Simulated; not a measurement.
# CoC (quartet): B2PLYP, RPA-PBE over vertical spin and charge gaps, def2-TZVPP

Aim: run CoC (quartet) with these functionals over vertical spin and charge gaps, and hold them against the top wave-function level at the same points.

Computed with an electronic-structure code, Gaussian basis. Level: def2-TZVPP, all electrons in the functionals, frozen cores in the correlation of double hybrids and RPA.

The runs, in order: B2PLYP, RPA-PBE, at charge 0, quartet; charge 0, doublet; charge 0, sextet; charge 1, triplet; charge 1, quintet.

5 further runs of the same task are left out: 5 set aside as unsound or not needed.

**1. What is computed**

The geometry is a PBE0/def2-TZVP stationary point (not a proven minimum).

2 atoms, charge 0, spin multiplicity 4.

Atoms are counted from 1 here; the program's logs count them from 0.

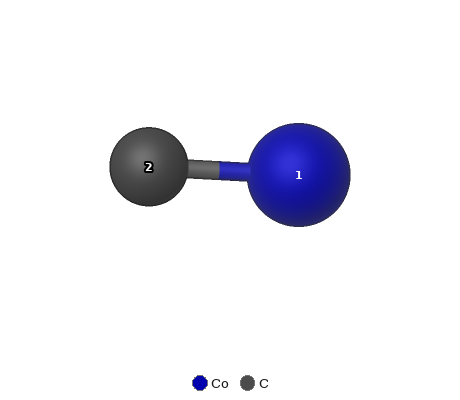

The structure; cobalt blue, carbon dark grey; atoms are numbered from 1 in the order of the file.

No dispersion term is added.

The geometry shown and the zero of energy belong to the point charge 0, quartet. The yardstick, UCCSD(T), and other wave-function levels (R restricted, U unrestricted, valence and pair active spaces) come from earlier runs.

**2. B2PLYP, charge 0, quartet**

Input file in.yaml:

```yaml
crystal:
  periodic: [false, false, false]
  atoms:
    - {symbol: Co, position_ang: [0.000000, 0.000000, 0.000000]}
    - {symbol: C, position_ang: [0.000000, 0.000000, 1.609200]}
basis:
  gaussian: {orbitals: def2-TZVPP}
magnetization: {spin_polarized: true, initial_magnetization: 3}
hamiltonian: {xc: {name: B2PLYP}}
correlation: {electrons: outside_noble_gas}
```

The run is started by

```sh
$ dft run in.yaml --threads 2 --pin off --events-out ev --progress --plain --max-ram 15360MiB --backend cuda --devices 0, --max-vram 18GiB
```

What it wrote:

```text
Functional definition: B2PLYP
  name "B2PLYP"
  cite "Grimme, J. Chem. Phys. 124, 034108 (2006) doi:10.1063/1.2148954"
  cite "Becke, Phys. Rev. A 38, 3098 (1988) doi:10.1103/PhysRevA.38.3098"
  cite "Lee, Yang & Parr, Phys. Rev. B 37, 785 (1988) doi:10.1103/PhysRevB.37.785"
  parameter a = 0.53
  parameter c = 0.27
  exchange = (1 - a)*b88_x + a*exact_x
  correlation = (1 - c)*lyp_c + c*(mp2_os + mp2_ss)
652 factors; integrals over basis functions are off by at most 8.5e-4 eV
mean field evaluation 1: about -38639.2790 eV, gradient 5.1e1 eV
mean field evaluation 2: about -38639.3772 eV, gradient 5.0e1 eV
mean field evaluation 4: about -38642.5387 eV, gradient 2.5e1 eV
mean field evaluation 8: about -38644.8359 eV, gradient 1.3e0 eV
mean field evaluation 16: about -38645.1611 eV, gradient 6.3e-1 eV
mean field evaluation 32: about -38645.2370 eV, gradient 2.4e-2 eV
mean field evaluation 64: about -38623.1600 eV, gradient 1.5e2 eV
mean field evaluation 96: about -38643.1765 eV, gradient 1.5e1 eV
mean field evaluation 128: about -38616.4533 eV, gradient 1.0e2 eV
mean field evaluation 160: about -38644.0445 eV, gradient 5.2e-1 eV
mean field evaluation 192: about -38643.9273 eV, gradient 1.4e0 eV
mean field evaluation 224: about -38644.0280 eV, gradient 8.0e-2 eV
mean field evaluation 256: about -38645.1632 eV, gradient 4.6e-4 eV
mean field evaluation 288: about -38645.2684 eV, gradient 1.7e-1 eV
mean field evaluation 320: about -38642.8285 eV, gradient 1.7e1 eV
mean field evaluation 352: about -38644.9366 eV, gradient 2.7e-4 eV
mean field evaluation 384: about -38645.2366 eV, gradient 6.6e-2 eV
mean field evaluation 416: about -38642.6076 eV, gradient 1.1e0 eV
mean field evaluation 448: about -38645.0747 eV, gradient 3.5e0 eV
mean field evaluation 480: about -38645.2683 eV, gradient 1.3e-1 eV
mean field evaluation 512: about -38645.1623 eV, gradient 1.3e-1 eV
mean field evaluation 544: about -38644.7940 eV, gradient 6.9e0 eV
mean field evaluation 576: about -38644.1364 eV, gradient 1.4e-1 eV
mean field -38645.26890228 eV, -1420.1874374546 hartree, gradient 2.9e-6 eV, S^2 4.625058; 30 other end points of the search recorded, 0 dependent functions left out
10 core orbitals not correlated: weight in the atoms' cores, before any rotation towards them, 0.999 or more for the frozen orbitals, at most 0.001 for the correlated occupied ones
reference -38645.26901753 eV, -1420.1874416900 hartree; 8, 5 occupied and 77, 80 virtual orbitals, 652 factors
second order -16.78733667 eV of doubles, -0.00000000 eV of singles
Total energy: -38649.80159843 eV, -1420.3540109658 hartree
```

It took 34 s on 1 × H100 (card shared with other runs) with 2 threads of AMD EPYC 7R13, shared host; peak host memory 0.78 GiB.

From the report: ⟨S²⟩ of the determinant 4.625 (pure quartet: 3.75). The determinant is far from a pure spin state, so its energy mixes those of several spin states (harmless only where they are near-degenerate, as at dissociation).

**3. B2PLYP, charge 0, doublet**

in.yaml, as its differences from that of step 2:

```diff
@@ -7,3 +7,3 @@
   gaussian: {orbitals: def2-TZVPP}
-magnetization: {spin_polarized: true, initial_magnetization: 3}
+magnetization: {spin_polarized: true, initial_magnetization: 1}
 hamiltonian: {xc: {name: B2PLYP}}
```

Launched as before.

What it wrote:

```text
Functional definition: B2PLYP
  name "B2PLYP"
  cite "Grimme, J. Chem. Phys. 124, 034108 (2006) doi:10.1063/1.2148954"
  cite "Becke, Phys. Rev. A 38, 3098 (1988) doi:10.1103/PhysRevA.38.3098"
  cite "Lee, Yang & Parr, Phys. Rev. B 37, 785 (1988) doi:10.1103/PhysRevB.37.785"
  parameter a = 0.53
  parameter c = 0.27
  exchange = (1 - a)*b88_x + a*exact_x
  correlation = (1 - c)*lyp_c + c*(mp2_os + mp2_ss)
652 factors; integrals over basis functions are off by at most 8.5e-4 eV
mean field evaluation 1: about -38620.8479 eV, gradient 1.0e2 eV
mean field evaluation 2: about -38620.9173 eV, gradient 1.0e2 eV
mean field evaluation 4: about -38613.8237 eV, gradient 1.1e2 eV
mean field evaluation 8: about -38645.1029 eV, gradient 8.0e-1 eV
mean field evaluation 16: about -38645.2256 eV, gradient 2.8e-1 eV
mean field evaluation 32: about -38595.5521 eV, gradient 1.5e2 eV
mean field evaluation 64: about -38645.3388 eV, gradient 9.1e-1 eV
mean field evaluation 96: about -38644.3344 eV, gradient 2.7e-3 eV
mean field evaluation 128: about -38645.3653 eV, gradient 9.2e0 eV
mean field evaluation 160: about -38632.8158 eV, gradient 6.1e1 eV
mean field evaluation 192: about -38642.5797 eV, gradient 2.1e0 eV
mean field evaluation 224: about -38644.2983 eV, gradient 8.6e-1 eV
mean field evaluation 256: about -38643.2147 eV, gradient 7.4e-1 eV
mean field evaluation 288: about -38645.4781 eV, gradient 2.5e-2 eV
mean field evaluation 320: about -38643.3264 eV, gradient 9.6e-1 eV
mean field evaluation 352: about -38645.8288 eV, gradient 2.6e0 eV
mean field evaluation 384: about -38643.2561 eV, gradient 2.9e-1 eV
mean field evaluation 416: about -38644.6747 eV, gradient 1.3e0 eV
mean field evaluation 448: about -38603.2550 eV, gradient 8.2e1 eV
mean field -38645.85409681 eV, -1420.2089429569 hartree, gradient 7.4e-7 eV, S^2 2.503103; 23 other end points of the search recorded, 0 dependent functions left out
10 core orbitals not correlated: weight in the atoms' cores, before any rotation towards them, 0.999 or more for the frozen orbitals, at most 0.001 for the correlated occupied ones
reference -38645.85420997 eV, -1420.2089471157 hartree; 7, 6 occupied and 78, 79 virtual orbitals, 652 factors
second order -15.74012714 eV of doubles, -0.00000000 eV of singles
Total energy: -38650.10404430 eV, -1420.3651256467 hartree
```

Run time: 15 s. Hardware: 1 × H100 (card shared with other runs) with 2 threads of AMD EPYC 7R13, shared host; peak host memory 0.79 GiB.

From the report: ⟨S²⟩ of the determinant 2.503 (pure doublet: 0.75). The determinant is far from a pure spin state, so its energy mixes those of several spin states (harmless only where they are near-degenerate, as at dissociation).

From charge 0, quartet: -7.0 kcal/mol.

**4. B2PLYP, charge 0, sextet**

in.yaml, as its differences from that of step 3:

```diff
@@ -7,3 +7,3 @@
   gaussian: {orbitals: def2-TZVPP}
-magnetization: {spin_polarized: true, initial_magnetization: 1}
+magnetization: {spin_polarized: true, initial_magnetization: 5}
 hamiltonian: {xc: {name: B2PLYP}}
```

Launched as before.

What it wrote:

```text
Functional definition: B2PLYP
  name "B2PLYP"
  cite "Grimme, J. Chem. Phys. 124, 034108 (2006) doi:10.1063/1.2148954"
  cite "Becke, Phys. Rev. A 38, 3098 (1988) doi:10.1103/PhysRevA.38.3098"
  cite "Lee, Yang & Parr, Phys. Rev. B 37, 785 (1988) doi:10.1103/PhysRevB.37.785"
  parameter a = 0.53
  parameter c = 0.27
  exchange = (1 - a)*b88_x + a*exact_x
  correlation = (1 - c)*lyp_c + c*(mp2_os + mp2_ss)
652 factors; integrals over basis functions are off by at most 8.5e-4 eV
mean field evaluation 1: about -38638.4451 eV, gradient 3.5e1 eV
mean field evaluation 2: about -38638.5766 eV, gradient 3.5e1 eV
mean field evaluation 4: about -38643.6976 eV, gradient 1.8e1 eV
mean field evaluation 8: about -38644.5510 eV, gradient 3.9e-1 eV
mean field evaluation 16: about -38644.5695 eV, gradient 1.5e-2 eV
mean field evaluation 32: about -38644.6645 eV, gradient 6.1e-1 eV
mean field evaluation 64: about -38644.8584 eV, gradient 1.3e-3 eV
mean field evaluation 96: about -38644.7830 eV, gradient 6.1e-2 eV
mean field evaluation 128: about -38643.5843 eV, gradient 1.8e-1 eV
mean field evaluation 160: about -38644.7712 eV, gradient 2.7e-1 eV
mean field evaluation 192: about -38644.7700 eV, gradient 5.4e-1 eV
mean field -38644.85835151 eV, -1420.1723499922 hartree, gradient 9.1e-6 eV, S^2 8.779135; 14 other end points of the search recorded, 0 dependent functions left out
10 core orbitals not correlated: weight in the atoms' cores, before any rotation towards them, 0.999 or more for the frozen orbitals, at most 0.000 for the correlated occupied ones
reference -38644.85846803 eV, -1420.1723542744 hartree; 9, 4 occupied and 76, 81 virtual orbitals, 652 factors
second order -15.79548592 eV of doubles, -0.00000000 eV of singles
Total energy: -38649.12324923 eV, -1420.3290820926 hartree
```

Run time: 12 s. Hardware: 1 × H100 (card shared with other runs) with 2 threads of AMD EPYC 7R13, shared host; peak host memory 0.78 GiB.

From the report: ⟨S²⟩ of the determinant 8.779 (pure sextet: 8.75).

From charge 0, quartet: +15.6 kcal/mol.

**5. B2PLYP, charge 1, triplet**

in.yaml, as its differences from that of step 4:

```diff
@@ -7,3 +7,4 @@
   gaussian: {orbitals: def2-TZVPP}
-magnetization: {spin_polarized: true, initial_magnetization: 5}
+total_charge: 1
+magnetization: {spin_polarized: true, initial_magnetization: 2}
 hamiltonian: {xc: {name: B2PLYP}}
```

Same command.

What it wrote:

```text
Functional definition: B2PLYP
  name "B2PLYP"
  cite "Grimme, J. Chem. Phys. 124, 034108 (2006) doi:10.1063/1.2148954"
  cite "Becke, Phys. Rev. A 38, 3098 (1988) doi:10.1103/PhysRevA.38.3098"
  cite "Lee, Yang & Parr, Phys. Rev. B 37, 785 (1988) doi:10.1103/PhysRevB.37.785"
  parameter a = 0.53
  parameter c = 0.27
  exchange = (1 - a)*b88_x + a*exact_x
  correlation = (1 - c)*lyp_c + c*(mp2_os + mp2_ss)
652 factors; integrals over basis functions are off by at most 8.5e-4 eV
mean field evaluation 1: about -38581.3330 eV, gradient 1.6e2 eV
mean field evaluation 2: about -38581.4396 eV, gradient 1.6e2 eV
mean field evaluation 4: about -38598.8357 eV, gradient 1.1e2 eV
mean field evaluation 8: about -38614.9362 eV, gradient 9.3e1 eV
mean field evaluation 16: about -38637.9152 eV, gradient 1.1e0 eV
mean field evaluation 32: about -38637.9347 eV, gradient 1.5e-1 eV
mean field evaluation 64: about -38611.0310 eV, gradient 1.6e2 eV
mean field evaluation 96: about -38637.9375 eV, gradient 1.1e-1 eV
mean field evaluation 128: about -38637.9326 eV, gradient 4.7e-1 eV
mean field evaluation 160: about -38636.4119 eV, gradient 1.4e1 eV
mean field evaluation 192: about -38637.9159 eV, gradient 1.1e0 eV
mean field evaluation 224: about -38635.8536 eV, gradient 5.5e-2 eV
mean field evaluation 256: about -38637.3225 eV, gradient 6.7e-2 eV
mean field evaluation 288: about -38630.2949 eV, gradient 2.0e1 eV
mean field evaluation 320: about -38636.4666 eV, gradient 1.7e0 eV
mean field evaluation 352: about -38636.0185 eV, gradient 3.7e0 eV
mean field evaluation 384: about -38636.4765 eV, gradient 5.0e-4 eV
mean field evaluation 416: about -38637.9393 eV, gradient 1.5e-3 eV
mean field evaluation 448: about -38631.2597 eV, gradient 2.2e1 eV
mean field evaluation 480: about -38637.9385 eV, gradient 3.1e-1 eV
mean field evaluation 512: about -38637.9400 eV, gradient 1.7e-1 eV
mean field evaluation 544: about -38637.2487 eV, gradient 1.5e0 eV
mean field evaluation 576: about -38637.9381 eV, gradient 2.4e-1 eV
mean field evaluation 608: about -38585.9422 eV, gradient 7.4e1 eV
mean field evaluation 640: about -38610.5384 eV, gradient 2.3e1 eV
mean field -38637.94156617 eV, -1419.9181628194 hartree, gradient 3.1e-6 eV, S^2 3.043294; 22 other end points of the search recorded, 0 dependent functions left out
10 core orbitals not correlated: weight in the atoms' cores, before any rotation towards them, 0.999 or more for the frozen orbitals, at most 0.001 for the correlated occupied ones
reference -38637.94169076 eV, -1419.9181673977 hartree; 7, 5 occupied and 78, 80 virtual orbitals, 652 factors
second order -16.13867935 eV of doubles, -0.00000000 eV of singles
Total energy: -38642.29913418 eV, -1420.0783004900 hartree
```

It took 16 s on 1 × H100 (card shared with other runs) with 2 threads of AMD EPYC 7R13, shared host; peak host memory 0.79 GiB.

From the report: ⟨S²⟩ of the determinant 3.043 (pure triplet: 2.00). The determinant is far from a pure spin state, so its energy mixes those of several spin states (harmless only where they are near-degenerate, as at dissociation).

From charge 0, quartet: +173.0 kcal/mol.

**6. B2PLYP, charge 1, quintet**

in.yaml, as its differences from that of step 5:

```diff
@@ -8,3 +8,3 @@
 total_charge: 1
-magnetization: {spin_polarized: true, initial_magnetization: 2}
+magnetization: {spin_polarized: true, initial_magnetization: 4}
 hamiltonian: {xc: {name: B2PLYP}}
```

The command is unchanged.

What it wrote:

```text
Functional definition: B2PLYP
  name "B2PLYP"
  cite "Grimme, J. Chem. Phys. 124, 034108 (2006) doi:10.1063/1.2148954"
  cite "Becke, Phys. Rev. A 38, 3098 (1988) doi:10.1103/PhysRevA.38.3098"
  cite "Lee, Yang & Parr, Phys. Rev. B 37, 785 (1988) doi:10.1103/PhysRevB.37.785"
  parameter a = 0.53
  parameter c = 0.27
  exchange = (1 - a)*b88_x + a*exact_x
  correlation = (1 - c)*lyp_c + c*(mp2_os + mp2_ss)
652 factors; integrals over basis functions are off by at most 8.5e-4 eV
mean field evaluation 1: about -38615.7396 eV, gradient 1.1e2 eV
mean field evaluation 2: about -38615.8820 eV, gradient 1.1e2 eV
mean field evaluation 4: about -38630.1489 eV, gradient 4.4e1 eV
mean field evaluation 8: about -38637.1024 eV, gradient 6.8e-1 eV
mean field evaluation 16: about -38637.1730 eV, gradient 1.1e-1 eV
mean field evaluation 32: about -38637.1770 eV, gradient 1.1e-4 eV
mean field evaluation 64: about -38637.1572 eV, gradient 2.7e0 eV
mean field evaluation 96: about -38561.2568 eV, gradient 9.3e1 eV
mean field -38637.17696850 eV, -1419.8900643733 hartree, gradient 7.0e-6 eV, S^2 6.112269; 6 other end points of the search recorded, 0 dependent functions left out
10 core orbitals not correlated: weight in the atoms' cores, before any rotation towards them, 0.999 or more for the frozen orbitals, at most 0.001 for the correlated occupied ones
reference -38637.17709187 eV, -1419.8900689069 hartree; 8, 4 occupied and 77, 81 virtual orbitals, 652 factors
second order -14.68606676 eV of doubles, -0.00000000 eV of singles
Total energy: -38641.14232989 eV, -1420.0357887165 hartree
```

Wall time 2.5 s (1 × H100 (card shared with other runs) with 2 threads of AMD EPYC 7R13, shared host); peak host memory 0.77 GiB.

From the report: ⟨S²⟩ of the determinant 6.112 (pure quintet: 6.00).

From charge 0, quartet: +199.7 kcal/mol.

[end of part 1 of 2]
